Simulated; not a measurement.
## Run report: C₃H₉Ga, single-point calculation

The run: single-point calculation of C₃H₉Ga. Method and program: RKS PBEsol/def2-SVPD.

Some settings of this run were made unusual or wrong on purpose. The geometry was changed on purpose from one at this level: r2SCAN-D4/def2-SVP. Figures and captions count atoms from 1; the log counts them from 0 in places.

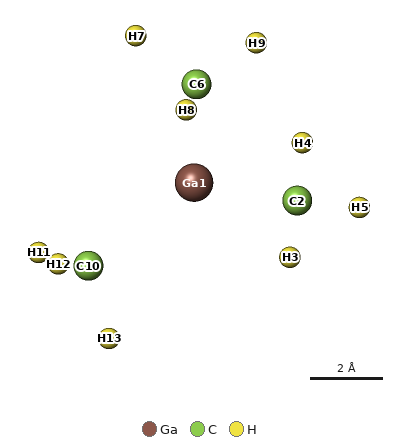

The structure (ball-and-stick view, seen at a tilt; atoms are numbered from 1 in the order of the input).

**The input**
```yaml
crystal:
  periodic: [false, false, false]
  atoms:
    - {symbol: Ga, position_ang: [0.016251, -0.001351, 0.053823]}
    - {symbol: C, position_ang: [3.744431, -0.026848, -0.004651]}
    - {symbol: H, position_ang: [4.539088, -1.872695, -0.033876]}
    - {symbol: H, position_ang: [4.362514, 0.881264, 1.637727]}
    - {symbol: H, position_ang: [4.384141, 1.062202, -1.672089]}
    - {symbol: C, position_ang: [-1.827391, 3.222979, -0.023182]}
    - {symbol: H, position_ang: [-3.018001, 3.363559, 1.847546]}
    - {symbol: H, position_ang: [-3.140300, 3.275465, -1.568952]}
    - {symbol: H, position_ang: [-0.717463, 4.927651, -0.131407]}
    - {symbol: C, position_ang: [-1.934139, -3.214206, 0.063493]}
    - {symbol: H, position_ang: [-4.059101, -2.903090, -0.161274]}
    - {symbol: H, position_ang: [-1.443834, -4.287160, 1.698803]}
    - {symbol: H, position_ang: [-1.385916, -4.491147, -1.544871]}
basis:
  gaussian: {orbitals: def2-SVPD}
hamiltonian: {xc: {name: PBEsol}}
scf: {omitted_lower_state_checks: [starts]}
output: {forces: true}
```

Hardware: 4 threads of Arm Neoverse V2, 23 GiB of memory available, shared host.

Launch command:
```bash
dft run in.yaml --threads 4 --pin off --events-out ev --progress --plain --max-ram 3916MiB
```

**Output**
```
Functional definition: PBEsol
  name "PBEsol"
  cite "Perdew et al., Phys. Rev. Lett. 100, 136406 (2008) doi:10.1103/PhysRevLett.100.136406"
  cite "Perdew, Burke & Ernzerhof, Phys. Rev. Lett. 77, 3865 (1996) doi:10.1103/PhysRevLett.77.3865"
  parent pbesol
  exchange = pbesol_x
  correlation = pbesol_c
these checks for a lower state are left out or cut short: starts
1498 factors; their error is unknown
mean field evaluation 1: about -55516.3508 eV, gradient 4.2e1 eV
mean field evaluation 2: about -55354.6636 eV, gradient 1.4e2 eV
mean field evaluation 4: about -55437.0676 eV, gradient 9.3e1 eV
mean field evaluation 8: about -55521.3955 eV, gradient 2.6e-1 eV
mean field -55521.39659528 eV, -2040.3736911221 hartree, gradient 2.3e-5 eV, S^2 0.000000; 0 other end points of the search recorded, 0 dependent functions left out
the calculation of the forces begins
reference -55521.39668763 eV, -2040.3736945160 hartree; 29, 29 occupied and 141, 141 virtual orbitals, 1498 factors
Total energy: -55521.39668763 eV, -2040.3736945160 hartree
Atom 0 at     0.016251    -0.001351     0.053823 Å, force    -0.001095     0.034663    -0.033278 eV/Å
Atom 1 at     3.744431    -0.026848    -0.004651 Å, force     2.154173     0.085903     0.354955 eV/Å
Atom 2 at     4.539088    -1.872695    -0.033876 Å, force    -1.106202     2.845144     0.041289 eV/Å
Atom 3 at     4.362514     0.881264     1.637727 Å, force    -0.868334    -1.452138    -2.643222 eV/Å
Atom 4 at     4.384141     1.062202    -1.672089 Å, force    -0.755251    -1.473175     2.263387 eV/Å
Atom 5 at    -1.827391     3.222979    -0.023182 Å, force    -1.236943     2.065719    -0.342790 eV/Å
Atom 6 at    -3.018001     3.363559     1.847546 Å, force     1.279453    -0.121044    -2.060885 eV/Å
Atom 7 at    -3.140300     3.275465    -1.568952 Å, force     1.912388    -0.004969     2.279360 eV/Å
Atom 8 at    -0.717463     4.927651    -0.131407 Å, force    -1.666150    -2.448743     0.134572 eV/Å
Atom 9 at    -1.934139    -3.214206     0.063493 Å, force    -0.672619    -2.260014    -0.007782 eV/Å
Atom 10 at    -4.059101    -2.903090    -0.161274 Å, force     2.521193    -0.445541     0.346514 eV/Å
Atom 11 at    -1.443834    -4.287160     1.698803 Å, force    -0.842524     1.549744    -2.408514 eV/Å
Atom 12 at    -1.385916    -4.491147    -1.544871 Å, force    -0.718087     1.624451     2.076393 eV/Å
Dipole moment:     0.157882    -0.015303     0.025265 e Å
Checks for a lower state left out: starts
```

**What the run reported**

| quantity | value |
| --- | --- |
| outcome | converged |
| total energy | −55521.3967 eV |
| SCF solution under orbital rotations | stable |
| largest force (length of the vector) | 3.138 eV/Å |
| dipole moment | 0.77 D |
| wall time | 1.9 s (CPU time 6.9 s) |
| peak memory | 0.41 GiB |

**What went wrong**

This input holds a deliberate fault: the coordinates are scaled as if typed in the wrong unit. The run converged all the same; its numbers are those of the faulty input and shouldn't be used.
